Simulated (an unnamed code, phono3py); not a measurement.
# Phonon transport in Ge (Germanium, Fd-3m)

Aim: the lattice thermal conductivity of Germanium against temperature, and which phonons carry it.

Main program and level: unnamed code; DFT LDA, scalar-relativistic, plane waves, PAW.

The experiments to compare with:

For Ge, diamond (bulk Ge, quoted experimental value), “Highly heterogeneous epitaxy of flexoelectric BaTiO3-δ membrane on Ge” (2022, pmc:9151678) quotes earlier work: lattice constant a (conventional cubic cell) 5.658 Å [literature experimental value quoted without reference in the paper's DFT methods].

For Ge, diamond cubic (bulk Ge reference, 300 K), “Defect-free high Sn-content GeSn on insulator grown by rapid melting growth” (2016, pmc:5150248) gives, by micro-Raman, 488 nm excitation: Raman mode (Ge-Ge mode (zone-centre optical phonon)) 301 cm⁻¹ [Bulk Ge reference spectrum shown for comparison; peak given only to the nearest 1 cm-1.].

### 1. The starting structure

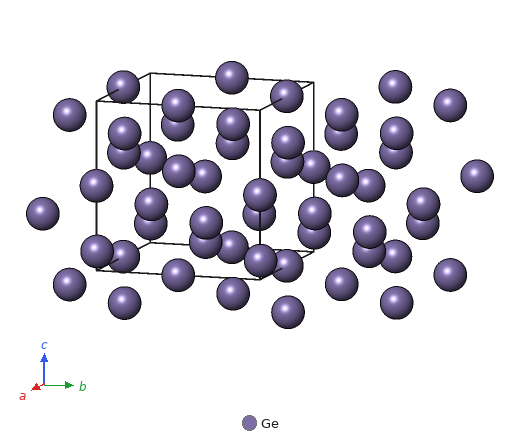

The starting structure, seen slightly off an axis (germanium purple). 2×2×1 cells are drawn. This picture shows the conventional cell, with its axes. Some periodic images of atoms are drawn too.

### 2. Probe on a coarse mesh

Before spending time, one coarse run tells the gap and the pressure of the starting cell.

Contents of input.yaml:

```yaml
crystal:
  lattice:
    - [0.0, 2.82891, 2.82891]
    - [2.82891, 0.0, 2.82891]
    - [2.82891, 2.82891, 0.0]
  atoms:
    - { symbol: Ge, position: [0.0, 0.0, 0.0] }
    - { symbol: Ge, position: [0.25, 0.25, 0.25] }
kpoints:
  mp_grid: { grid: [6, 6, 6] }
hamiltonian:
  xc: lda
scf:
  occupations: { method: gaussian, width: 0.1 }
output:
  forces: true
  stress: true
  eigenvalues: true
```

Launch:

```
> dft run input.yaml --threads 16 --pin off --max-ram 30720MiB --backend cpu --events-out ev --progress --plain --runs-dir out
```

Numbers of over 12 decimals in the logs are rounded to 6 here.

Output:

```text
Engine: dft, aarch64-unknown-linux-gnu
Pseudopotentials: kind: paw
Pseudopotential: Ge, paw, valence charge 14, recommended cutoff 420 eV (normal), Ge.paw
Functional definition: SPW92
  exchange = slater_x
  correlation = pw_c
Crystal: 2 atoms, lattice volume = 45.278 Å³
Basis set: ecut = 420 eV, 893 PW (Γ)
Bands: 18, of which v1, the nominal top of the filled ones, is band 14 counted from 1 (13 counted from 0)
Symmetry: 48 space group operations
Space group: Fd-3m (ITA 227), of the structure as read, at distance tolerance 3.6e-5 Å
k-points: 16 of 216
Non-local potential: Ge, projectors of the file, l = 0: 2, l = 1: 2, l = 2: 3, l = 3: 1
PAW form: soft (Blöchl's): semilocal exchange-correlation on the pseudo side does not see the compensation charge
PAW frozen core: Ge, regenerated for the run's functional, and the local potential with it (the file was generated under x = pbe(κ = 0.804, μ = 0.219515), c = pbe(β = 0.066725))
PAW one-centre angular grid: Ge, 590 points (default); XC on 64 Gauss nodes
Initial density: superposition of atomic densities (neutral atoms: chi_scale 0, normalization atom), corrected by the library's trained network
Initial wavefunctions: pseudopotential atomic-orbital guess
Functional: x = slater, c = lda
SCF iter   1: F=—  HF=-8431.391843 eV  |F-HF|=—  |Δ(HF+E_count)|=         —  Δρ=4.72e-3  dr2=4.06e-3  ethr=1.77e-3  ⟨swp⟩=5.6  Hψ=1330  notcnv=0
preconditioner: auto → none  [insulator: Δε(μ)=0.199 eV  Ē_g=23.459 eV  σ=0.100 eV  W_gap=0.59  n_scr=14 (ndim 8)  ℏωp=29.2 eV  f_vac=0.080  D(μ)=0.30/eV (n_scr^D=0)  ε∞_Penn≈2.5]
SCF iter   2: F=—  HF=-8431.389876 eV  |F-HF|=—  |Δ(HF+E_count)|=   1.97e-3  Δρ=2.45e-3  dr2=9.58e-4  ethr=1.45e-5  ⟨swp⟩=1.3  Hψ=421  notcnv=0
SCF iter   3: F=—  HF=-8431.389811 eV  |F-HF|=—  |Δ(HF+E_count)|=   6.46e-5  Δρ=5.92e-4  dr2=7.83e-5  ethr=3.42e-6  ⟨swp⟩=2.0  Hψ=448  notcnv=0
SCF iter   4: F=—  HF=-8431.389699 eV  |F-HF|=—  |Δ(HF+E_count)|=   1.12e-4  Δρ=1.71e-4  dr2=7.53e-6  ethr=2.80e-7  ⟨swp⟩=2.0  Hψ=486  notcnv=0
SCF iter   5: F=—  HF=-8431.389688 eV  |F-HF|=—  |Δ(HF+E_count)|=   1.10e-5  Δρ=5.23e-5  dr2=4.83e-7  ethr=2.69e-8  ⟨swp⟩=2.0  Hψ=514  notcnv=0
SCF iter   6: F=-8431.389687 eV  HF=-8431.389687 eV  |F-HF|=1.15e-7  |Δ(HF+E_count)|=   4.91e-7  Δρ=1.57e-5  dr2=4.67e-8  ethr=3.57e-10  ⟨swp⟩=4.8  Hψ=1179  notcnv=0
SCF 1 converged in 6 iterations: F = -8431.389687 eV  dr2 = 4.67e-8
  greatest PAW one-centre occupation: 0.998 electrons in one spin orbital (limit 2), on the Ge atom at site 1 (counted from 0), in its partial waves of l = 2
SCF converged after 6 iterations
Free energy (F): -8431.389687 eV
Harris-Foulkes:  -8431.389687 eV  (|F-HF|=1.15e-7)
Internal energy: -8431.388179 eV  (E = F + TS)
E sigma→0 (E₀):  -8431.388933 eV
Entropy (-TS):   -0.001508 eV (-0.754 meV/atom)
Fermi energy:    8.251769 eV
--- Per-component energies (eV) ---
  E_band       = -309.501814
  E_kinetic    = 224.152201
  E_local      = -4952.094821  (includes V_loc(G=0)·N_el)
  E_nonlocal   = 843.252610
  E_hartree    = 2169.919025
  E_xc         = -150.596912
  E_vxc        = -130.504566  (∫ρ·V_xc dr)
  E_paw        = -3882.702894  (= ΣΔE_a)
  E_vpaw       = -634.164674  (= ΣTr[D̂ρ^β])
  E_aug_tail   = 0.000667  (compensation charges beyond the density's cutoff)
  E_ewald      = -2687.134708
  E_core_change = 3.816652  (= ΣΔE_core)
  E_smearing   = -0.001508  (= −TS)
  E_closure    = -0.000000  (closes the sum)
  Σ components = -8431.389687   (vs F -8431.389687, Δ=0.00e0)
--- Forces (eV/Å), atoms counted from 1 ---
  atom   1  Ge     0.00000000    -0.00000000     0.00000000
  atom   2  Ge     0.00000000    -0.00000000    -0.00000000
  max |Σ_I F_I| component: 1.62e-17 eV/Å
--- Stress (GPa, compression-positive) ---
       -1.152770       0.000000      -0.000000
       -0.000000      -1.152770       0.000000
        0.000000       0.000000      -1.152770
  P = ⅓ Tr σ = -1.1528 GPa (-11.528 kbar)
--- Band table (eV; the first three rows and the last of 16) ---
  k-point 0: bands = [... 10 lower, -4.5498, 8.0798, 8.2693, 8.2693, 8.2693, 10.7927, 10.7927, 10.7927]
  k-point 1: bands = [... 10 lower, -4.2139, 5.0311, 7.7468, 7.7468, 9.0988, 11.4823, 11.4823, 12.3259]
  k-point 2: bands = [... 10 lower, -3.2830, 2.1265, 7.1028, 7.1028, 8.5409, 12.0126, 12.0126, 15.1604]
  k-point 15: bands = [... 10 lower, -0.6004, -0.6004, 4.5253, 4.5253, 10.8867, 10.8867, 14.7545, 14.7545]
```

It took 0.57 s on 16 threads of Arm Neoverse N1, shared host; peak memory 0.32 GiB.

Numbers from this step:

| Item | Value |
| --- | --- |
| pressure | -1.153 GPa |
| volume per atom | 22.64 Å³ |
| gap on the k-mesh | 0 eV |

The start is under -1.2 GPa at this level and looks like a metal on this mesh.

### 3. Finding the static equilibrium

The vibrations must be taken about the equilibrium of this functional, not about the starting cell, so the structure is relaxed.

input.yaml, the sections that differ from step 2:

```yaml
kpoints:
  mp_grid: { grid: [14, 14, 14] }
output:
  forces: true
  stress: true
  eigenvalues: true
  write_density: true
  write_potential: true
  elf: true
  volumetric_format: npy
relax:
  adjacent_minimum: "off"
  f_tol: 0.005
  max_steps: 80
  cell: { stress_tol: 0.05 }
# crystal, hamiltonian, scf: as in step 2
```

Output:

```text
[...]
Crystal: 2 atoms, lattice volume = 45.278 Å³
Basis set: ecut = 420 eV, 893 PW (Γ)
Bands: 18, of which v1, the nominal top of the filled ones, is band 14 counted from 1 (13 counted from 0)
Symmetry: 48 space group operations
[...]
k-points: 104 of 2744
[...]
SCF iter   1: F=—  HF=-8431.438670 eV  |F-HF|=—  |Δ(HF+E_count)|=         —  Δρ=4.99e-3  dr2=4.55e-3  ethr=1.77e-3  ⟨swp⟩=5.7  Hψ=8769  notcnv=0
[...]
SCF iter   8: F=-8431.436611 eV  HF=-8431.436611 eV  |F-HF|=2.32e-8  |Δ(HF+E_count)|=   3.22e-7  Δρ=6.57e-6  dr2=9.31e-9  ethr=3.57e-10  ⟨swp⟩=7.7  Hψ=12022  notcnv=0
SCF 1 converged in 8 iterations: F = -8431.436611 eV  dr2 = 9.31e-9
[...]
relax step   1: F+E_penalty+E_count = -8431.43661110 eV  Δ(F+E_penalty+E_count) = +0.000e0 eV  max|allowed force component| = 1.041e-17 eV/Å  Δτ_max = 0.0000 Å  P = -1.299 GPa  Ω = 45.278 Å³  (8 SCF iters, dr2 threshold 1.00e-7 eV, accepted)
Crystal: 2 atoms, lattice volume = 44.586 Å³
[...]
iter 1 solved again at ethr=1.14e-6 eV; its pass at ethr=3.10e-3 eV (dr2=3.20e-4 eV) is discarded
[...]
SCF iter   5: F=-8431.440115 eV  HF=-8431.440115 eV  |F-HF|=6.50e-8  |Δ(HF+E_count)|=   1.33e-7  Δρ=9.49e-6  dr2=4.12e-8  ethr=7.14e-10  ⟨swp⟩=8.0  Hψ=12904  notcnv=0
SCF 2 converged in 5 iterations: F = -8431.440115 eV  dr2 = 4.12e-8
relax step   2: F+E_penalty+E_count = -8431.44011467 eV  Δ(F+E_penalty+E_count) = -3.504e-3 eV  max|allowed force component| = 5.551e-17 eV/Å  Δτ_max = 0.0000 Å  P = -0.257 GPa  Ω = 44.586 Å³  energy of the carried Pulay correction = +1.125e-4 eV  (5 SCF iters, dr2 threshold 2.00e-7 eV, accepted)
Crystal: 2 atoms, lattice volume = 44.419 Å³
[...]
SCF iter   3: F=-8431.440272 eV  HF=-8431.440272 eV  |F-HF|=1.02e-7  |Δ(HF+E_count)|=   2.36e-7  Δρ=2.06e-5  dr2=6.01e-8  ethr=5.88e-10  ⟨swp⟩=6.0  Hψ=11896  notcnv=0
SCF 3 converged in 3 iterations: F = -8431.440272 eV  dr2 = 6.01e-8
relax step   3: F+E_penalty+E_count = -8431.44027204 eV  Δ(F+E_penalty+E_count) = -1.574e-4 eV  max|allowed force component| = 3.412e-17 eV/Å  Δτ_max = 0.0000 Å  P = +0.008 GPa  Ω = 44.419 Å³  energy of the carried Pulay correction = +1.399e-4 eV  (3 SCF iters, dr2 threshold 1.65e-7 eV, accepted)
[...]
SCF iter   1: F=—  HF=-8431.440126 eV  |F-HF|=—  |Δ(HF+E_count)|=         —  Δρ=2.06e-5  dr2=4.36e-8  ethr=2.66e-7  ⟨swp⟩=2.3  Hψ=12754  notcnv=0
eigensolver tolerance schedule: the retry pair's looser diagonalisation over-reported the residual by 1706.96 of it (diagonalisation noise at 0.17 of the residual, at the tolerance the schedule requests for it); recorded, not acted on — ethr = c·dr2/N_el stays at c = 1.0e-1
[...]
SCF iter   2: F=—  HF=-8431.440125 eV  |F-HF|=—  |Δ(HF+E_count)|=   1.29e-6  Δρ=1.02e-5  dr2=2.76e-8  ethr=1.56e-10  ⟨swp⟩=2.0  Hψ=3339  notcnv=0
[...]
SCF iter   5: F=-8431.440125 eV  HF=-8431.440125 eV  |F-HF|=7.28e-12  |Δ(HF+E_count)|=    0.00e0  Δρ=4.19e-8  dr2=3.89e-13  ethr=1.00e-12  ⟨swp⟩=5.0  Hψ=6999  notcnv=0
SCF 4 converged in 5 iterations: F = -8431.440125 eV  dr2 = 3.89e-13
relax step   4: F+E_penalty+E_count = -8431.44012470 eV  Δ(F+E_penalty+E_count) = +1.473e-4 eV  max|allowed force component| = 6.187e-17 eV/Å  Δτ_max = 0.0000 Å  P = +0.010 GPa  Ω = 44.419 Å³  stress off target by 1.03e-2 GPa  SCF on the basis re-selected at this cell (its energy is not comparable with the rows above)  (5 SCF iters)
basis re-selected at this cell: Δ(F+E_penalty+E_count) = +1.473e-4 eV, ΔP = +0.002 GPa vs the last step (what re-selecting the basis moved, of the pressure what is left beyond the Pulay correction that the steps carried, after the strain that the cell walked since its last selection, with what the two solves' SCF thresholds leave and, on support functions, any second-order correction that the steps lacked; it is no m [...]
SCF converged after 5 iterations
Free energy (F): -8431.440125 eV
[...]
Internal energy: -8431.439908 eV  (E = F + TS)
E sigma→0 (E₀):  -8431.440016 eV
Entropy (-TS):   -0.000217 eV (-0.108 meV/atom)
Fermi energy:    8.539575 eV
[...]
--- Stress (GPa, compression-positive) ---
        0.010264       0.000000       0.000000
       -0.000000       0.010264      -0.000000
        0.000000       0.000000       0.010264
  P = ⅓ Tr σ = 0.0103 GPa (0.103 kbar)
--- Band table (eV; the first three rows and the last of 104) ---
  k-point 0: bands = [... 10 lower, -4.4493, 8.4997, 8.5152, 8.5152, 8.5152, 11.0513, 11.0513, 11.0513]
  k-point 1: bands = [... 10 lower, -4.3858, 7.1773, 8.3855, 8.3855, 9.3882, 11.2232, 11.2232, 11.3290]
  k-point 2: bands = [... 10 lower, -4.1971, 5.7565, 8.0904, 8.0904, 9.4853, 11.6146, 11.6146, 12.2634]
  k-point 103: bands = [... 10 lower, -0.4010, -0.4010, 4.5424, 4.5424, 12.1589, 12.1589, 13.8930, 13.8930]
--- Relaxed structure (3 steps of the walk, 3 accepted, 1 SCFs on fresh bases) ---
  F+E_penalty+E_count = -8431.44012470 eV   max|allowed force component| = 6.187e-17 eV/Å   (the final SCF, on the basis selected at the relaxed cell)
  cell:  # Å, volume = 44.4192 Å³
    - [0, 2.810910, 2.810910]
    - [2.810910, 0, 2.810910]
    - [2.810910, 2.810910, 0]
  atoms:
    - { symbol: Ge, position: [0, 0, 0] }
    - { symbol: Ge, position: [0.25, 0.25, 0.25] }
```

Elapsed: 3.7 s, on 16 threads; peak memory 0.5 GiB; 39 s of CPU time.

Relaxation path:

| step | energy less that of the first step (eV) | largest force component (eV/Å) | pressure (GPa) | volume (Å³) |
| --- | --- | --- | --- | --- |
| 1 | 0.0000 | 0.0000 | -1.30 | 45.28 |
| 2 | -0.0035 | 0.0000 | -0.26 | 44.59 |
| 3 | -0.0037 | 0.0000 | 0.01 | 44.42 |
| 4* | -0.0035 | 0.0000 | 0.01 | 44.42 |

Relaxation steps marked * repeat the geometry before them on a plane-wave basis chosen anew for their cell, so energy and pressure can jump there.

Forces are held to the 48 operations that the run works with; a distortion that breaks them can't arise in this run.

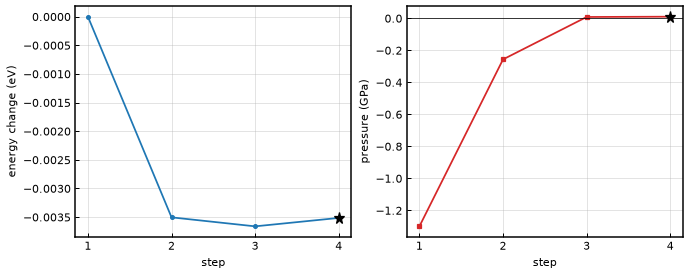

Energy and pressure along the relaxation. Stars mark steps on a basis chosen anew.

| conventional cell, symmetrised | before | after | change |
| --- | --- | --- | --- |
| a (Å) | 5.658 | 5.622 | -0.6 % |
| b (Å) | 5.658 | 5.622 | -0.6 % |
| c (Å) | 5.658 | 5.622 | -0.6 % |
| volume (Å³/atom) | 22.64 | 22.21 | -1.9 % |

The relaxed structure:

```cif
data_structure
_symmetry_space_group_name_H-M 'P 1'
_symmetry_Int_Tables_number 1
_cell_length_a 3.9752
_cell_length_b 3.9752
_cell_length_c 3.9752
_cell_angle_alpha 60.000
_cell_angle_beta 60.000
_cell_angle_gamma 60.000
_cell_volume 44.42
loop_
_atom_site_label
_atom_site_type_symbol
_atom_site_fract_x
_atom_site_fract_y
_atom_site_fract_z
_atom_site_occupancy
Ge1 Ge 0.00000 0.00000 0.00000 1
Ge2 Ge 0.25000 0.25000 0.25000 1
```

This step gave:

```
pressure        : 0.01026 GPa
volume per atom : 22.21 Å³
```

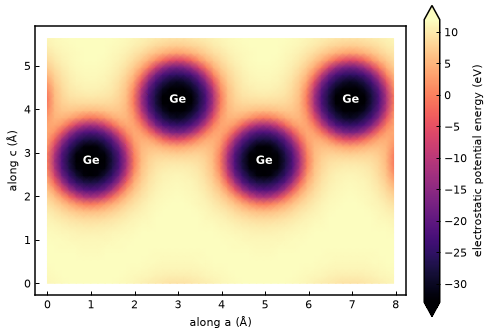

Electrostatic potential energy in the ac plane of a cell with a along [110], b along [-110] and c along [001] of the cube at fractional y = 0.000, with atoms of Ge within 0.2 Å of it. With pseudopotentials it is smooth inside the atoms' cores, unlike the true potential. The map starts off the cell's origin, so that atoms lie inside it.

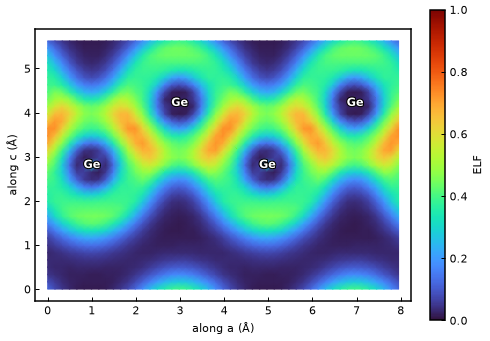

ELF in the ac plane of a cell with a along [110], b along [-110] and c along [001] of the cube at fractional y = 0.000, with atoms of Ge within 0.2 Å of it. It is the smooth field of the valence electrons, not physical close to the nuclei. The map starts off the cell's origin, so that atoms lie inside it.

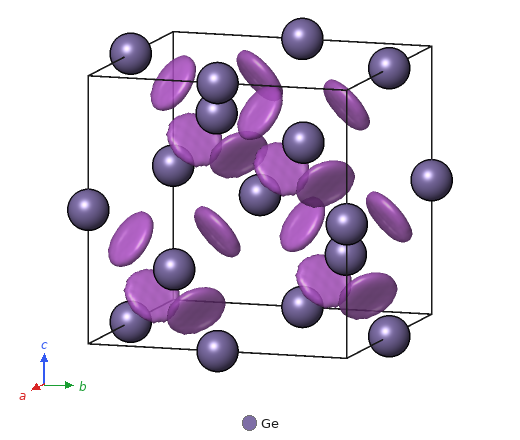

Surface of ELF = 0.65.

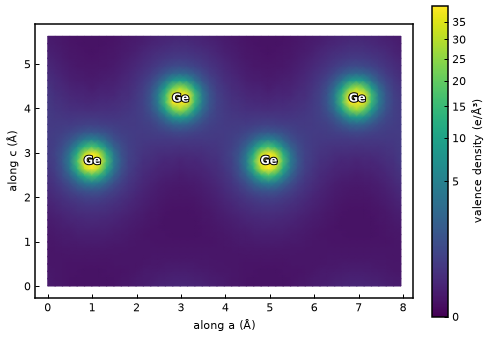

Valence density in the ac plane of a cell with a along [110], b along [-110] and c along [001] of the cube at fractional y = 0.000, with atoms of Ge within 0.2 Å of it. It is the smooth field of the valence electrons, not physical close to the nuclei. The map starts off the cell's origin, so that atoms lie inside it. The colour scale is stretched toward low values.

The relaxation ends with a pressure of 0.01 GPa.

### 4. Relaxing to small residual forces and stress

The relaxation is repeated with tighter thresholds on force and stress, since phonons are sensitive to what is left; a change of mesh or smearing in the input moves the cell too.

Contents of input.yaml:

```yaml
crystal:
  lattice:
    - [0.0, 2.8109102545, 2.8109102545]
    - [2.8109102545, 0.0, 2.8109102545]
    - [2.8109102545, 2.8109102545, 0.0]
  atoms:
    - { symbol: Ge, position: [0.0, 0.0, 0.0] }
    - { symbol: Ge, position: [0.25, 0.25, 0.25] }
kpoints:
  mp_grid: { grid: [15, 15, 15] }
hamiltonian:
  xc: lda
scf:
  occupations: { method: methfessel_paxton, width: 0.2 }
output:
  forces: true
  stress: true
  eigenvalues: true
relax:
  adjacent_minimum: "off"
  f_tol: 0.001
  max_steps: 60
  cell: { stress_tol: 0.01 }
```

Output:

```text
[...]
Crystal: 2 atoms, lattice volume = 44.419 Å³
Basis set: ecut = 420 eV, 893 PW (Γ)
Bands: 18, of which v1, the nominal top of the filled ones, is band 14 counted from 1 (13 counted from 0)
Symmetry: 48 space group operations
[...]
k-points: 120 of 3375
[...]
k-point 119: bands = [... 10 lower, -0.6822, -0.1167, 4.3027, 4.7870, 12.0393, 13.1033, 13.4639, 13.4959]
--- Relaxed structure (2 steps of the walk, 2 accepted, 1 SCFs on fresh bases) ---
[...]
cell:  # Å, volume = 44.4243 Å³
    - [0, 2.811017, 2.811017]
    - [2.811017, 0, 2.811017]
    - [2.811017, 2.811017, 0]
  atoms:
    - { symbol: Ge, position: [0, 0, 0] }
    - { symbol: Ge, position: [0.25, 0.25, 0.25] }
[key lines of the parts left out:]
SCF converged after 7 iterations
Free energy (F): -8431.440138 eV
Fermi energy:    8.537750 eV
P = ⅓ Tr σ = 0.0022 GPa (0.022 kbar)
```

Run time: 3.7 s. Hardware: 16 threads; peak memory 0.5 GiB; 38 s of CPU time.

Little changed from the start: no atom moved by 0.005 Å and no cell edge by 0.1 %.

This step gave:

```yaml
pressure: 0.002227 GPa
```

The residual pressure is 0.0022 GPa, small enough for phonons.

### 5. A faulty attempt

This input was changed on purpose, to see how the program answers.

Contents of input.yaml:

```yaml
crystal:
  lattice:
    - [0.0, 2.8110171274, 2.8110171274]
    - [2.8110171274, 0.0, 2.8110171274]
    - [2.8110171274, 2.8110171274, 0.0]
  atoms:
    - { symbol: Ge, position: [0.0, 0.0, 0.0] }
    - { symbol: Ge, position: [0.25, 0.25, 0.25] }
kpoints:
  mp_grid: { grid: [11, 11, 11] }
hamiltonian:
  xc: lda
scf:
  occupations: { method: methfessel_paxton, width: 0.2 }
  max_iter: 50
output:
  eigenvalues: true
phonons:
  supercell: [2, 2, 2]
  dielectric: false
  third_order: { supercell: [2, 2, 2], pair_cutoff: 2.584 }
  lattice_thermal_conductivity:
    qmesh: [9, 9, 9]
    temperatures: [300]
    isotope_mass_variance: [{ species: Ge, variance: 0.0005867 }]
```

Output:

```text
Error: 6 input errors — fix all and re-run
  1. invalid value for `phonons.supercell`: axis 0: the count 2 must divide kpoints.mp_grid.grid dimension 11 — the displaced supercells solve the k-mesh folded onto them, whose points must be the deck's own; the next dimension that the batch's repeats divide is 12
  2. invalid value for `phonons.supercell`: axis 1: the count 2 must divide kpoints.mp_grid.grid dimension 11 — the displaced supercells solve the k-mesh folded onto them, whose points must be the deck's own; the next dimension that the batch's repeats divide is 12
  3. invalid value for `phonons.supercell`: axis 2: the count 2 must divide kpoints.mp_grid.grid dimension 11 — the displaced supercells solve the k-mesh folded onto them, whose points must be the deck's own; the next dimension that the batch's repeats divide is 12
  4. invalid value for `phonons.third_order.supercell`: axis 0: the count 2 must divide kpoints.mp_grid.grid dimension 11 — the displaced supercells solve the k-mesh folded onto them, whose points must be the deck's own; the next dimension that the batch's repeats divide is 12
  5. invalid value for `phonons.third_order.supercell`: axis 1: the count 2 must divide kpoints.mp_grid.grid dimension 11 — the displaced supercells solve the k-mesh folded onto them, whose points must be the deck's own; the next dimension that the batch's repeats divide is 12
  6. invalid value for `phonons.third_order.supercell`: axis 2: the count 2 must divide kpoints.mp_grid.grid dimension 11 — the displaced supercells solve the k-mesh folded onto them, whose points must be the deck's own; the next dimension that the batch's repeats divide is 12
```

Wall time 0.05 s (16 threads); peak memory 0.031 GiB.

The program refused the input before any cycle.

The program's message: “Error: 6 input errors — fix all and re-run
  1. invalid value for `phonons.supercell`: axis 0: the count 2 must divide kpoints.mp_grid.grid dimension 11 — the displaced supercells solve the k-mesh fol …”

The fault put into the input: a k mesh that the supercell doesn't divide.

(Continued in part 2 of 2.)

[Logs are printed without paths, hosts, clocks, repeated set-up lines and the standing remarks that a program may print on its own settings, such as how far it seeks lower states.]

[Hosts, paths, dates, database ids (printed as entryN), source tags and the programs' standing remarks are cut or masked in the printed files.]

[A step with changed settings may run another functional than the one named; its input shows which.]

[Pressures of single members of a volume series are the stress at the run's cutoff; with an incomplete basis they can lie off −dE/dV of the same runs, and they are not shown converged.]
